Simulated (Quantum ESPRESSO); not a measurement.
# The band structure of InSe

InSe in the trigonal space group R3m, with a = 4.000 Å and c = 24.950 Å. The bands below were calculated in Quantum ESPRESSO with the PBEsol functional (a plane-wave cutoff of 1415 eV). Dots are the computed points. Zero is the top of the valence band.

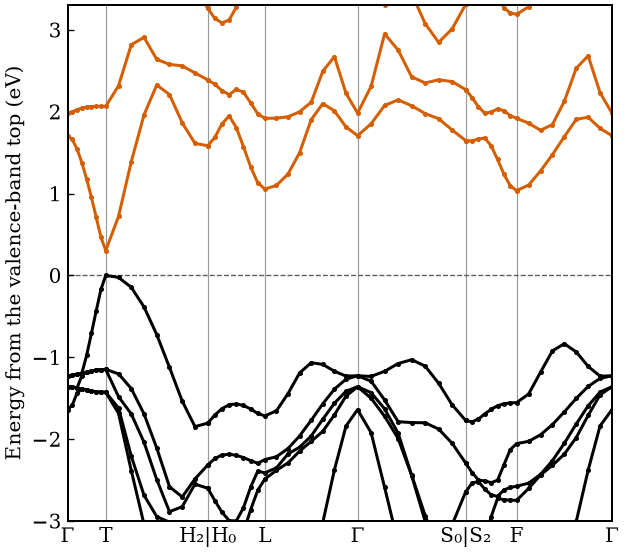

Both band edges lie at T on this path. The gap is 0.30 eV and direct on this path, to within 0.01 eV. The run leaves out spin–orbit coupling, which for In splits and shifts bands noticeably.

```
point  highest filled (eV)  lowest empty (eV)  difference (eV)
    Γ                −1.23               1.71             2.93
    T                 0.00               0.30             0.30
   H₂                −1.80               1.58             3.39
   H₀                −1.80               1.58             3.39
    L                −1.72               1.06             2.77
   S₀                −1.77               1.65             3.42
   S₂                −1.77               1.65             3.42
    F                −1.55               1.04             2.59
```

Wall times in the study that this comes from, which may hold more runs than are used here (Quantum ESPRESSO's pw.x, PBEsol, InSe, 4 atoms, cutoff 104 Ry), all on 8 MPI ranks of Arm Neoverse V2, shared host:

| run | k-mesh | wall time |
| --- | --- | --- |
| SCF | 6×6×6 | 4.6 min |
| bands at fixed density | – | 1.9 min |

Each time is that of one step. Some steps read the files of earlier runs, which need not all be listed here.

[This study's Quantum ESPRESSO runs used version 7.5.]
